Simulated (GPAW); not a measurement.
Consider AlP (F-43m).

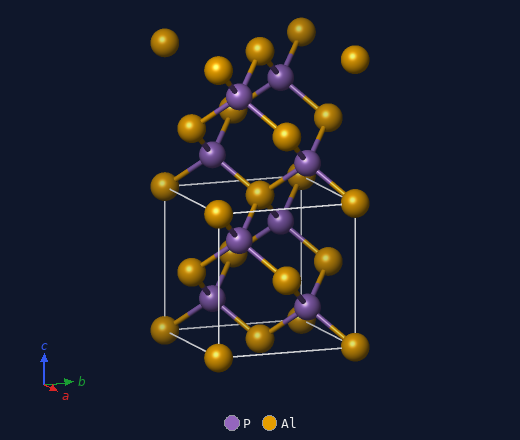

The structure (phosphorus purple, aluminium orange). Bonds to atoms that aren't drawn are left out. 1×1×2 conventional cells are drawn. Some periodic images of atoms are drawn too.

```
P Al
1.0
     0.00000    2.72550    2.72550
     2.72550    0.00000    2.72550
     2.72550    2.72550    0.00000
P Al
1 1
Cartesian
  4.0882 4.0882 4.0882
  0.0000 0.0000 0.0000
```

Absorber: atom 2, with 4 P at 2.36 Å (tetrahedral, site symmetry -43m). Method: GPAW, LDA, full core hole (charged cell), 8-atom cell with 5.5 Å between holes, 5×5×5 k points, dipole transitions, Gaussian full width 0.9 eV up to 4 eV, rising linearly to 3.5 eV at 25 eV.

The database entry behind the starting cell differs from later determinations by our own check (0.1 to 0.3 % short, probably kX units), so it need not match the best structure at ambient conditions.

Q: Where do the maxima of the Al K edge fall?

Main maxima up to 24 eV above the zero (height): 3.2 eV (2.28), 5.6 eV (0.86), 7.4 eV (0.99) and 12.6 eV (1.06). A K edge sees empty p states on the absorber. The total-energy difference plus the lowest empty eigenvalue puts the zero at 1564.31 eV. One term is added: -13.88 eV, since the hole is spin-paired here and a spin-polarised one costs that much less in the free atom (computed apart). The photon energy is then 1550.43 eV. The tabulated edge of the element is 1559 eV. The functional and the charged cell's background leave an error in such absolute values: in the free atom LDA prices this hole 7.2 eV below PBE (computed apart), and PBE is itself good to a few eV.

The Al K spectrum (energy from the lowest empty level; intensity scaled to a mean of 1 over the first 20 eV):

```tsv
E (eV)	intensity
-2.0	0.00
-0.5	0.02
1.0	1.00
2.5	1.76
4.0	1.55
5.5	0.85
7.0	0.90
8.5	0.78
10.0	0.96
11.5	1.01
13.0	1.04
14.5	0.87
16.0	0.86
17.5	0.87
19.0	0.83
20.5	0.74
22.0	0.68
23.5	0.67
25.0	0.72
26.5	0.74
28.0	0.73
29.5	0.68
```

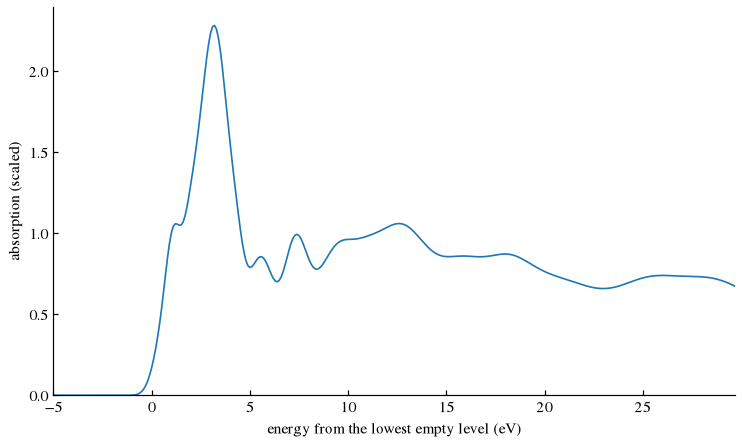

The Al K edge.

The holes are only 5.5 Å apart, so the shape is probably not converged with cell size; no larger cell was run here. The mesh is coarse (0.23 Å⁻¹ between points), so small maxima may be mesh ripples. Lifetime broadening is put in by hand, and intensities beyond about 20 eV depend on it and on the partial waves; weight that the partial waves miss at high energy is lost. The structure is a published determination, not relaxed.

Measured cost of the runs behind these results (GPAW, LDA, AlP, cutoff 430 eV), all on 4 MPI ranks of Arm Neoverse V1, shared host:

| run | atoms | k-mesh | spectrum's k-mesh | empty bands | core hole | wall time |
| --- | --- | --- | --- | --- | --- | --- |
| SCF | 2 | 8×8×8 | – | – | – | 3.5 s |
| core-level spectrum | 8 | 3×3×3 | 5×5×5 | 99 | FCH | 23 s |

[Banner, clock and machine lines of the logs are left out without a mark of their own.]

[Logs are printed without paths, hosts, clocks, repeated set-up lines and the standing remarks that a program may print on its own settings, such as how far it seeks lower states.]

[Hosts, paths, dates, database ids (printed as entryN), source tags and the programs' standing remarks are cut or masked in the printed files.]

[Lists of maxima count a maximum above −3 eV only where it reaches 4 % of the highest in the window and stands out from its surroundings by 2 % of it (1.5 % where it reaches 55 %); shoulders and weaker maxima are passed over, and of the rest the first, up to two pre-edge ones and the few strongest are named.]
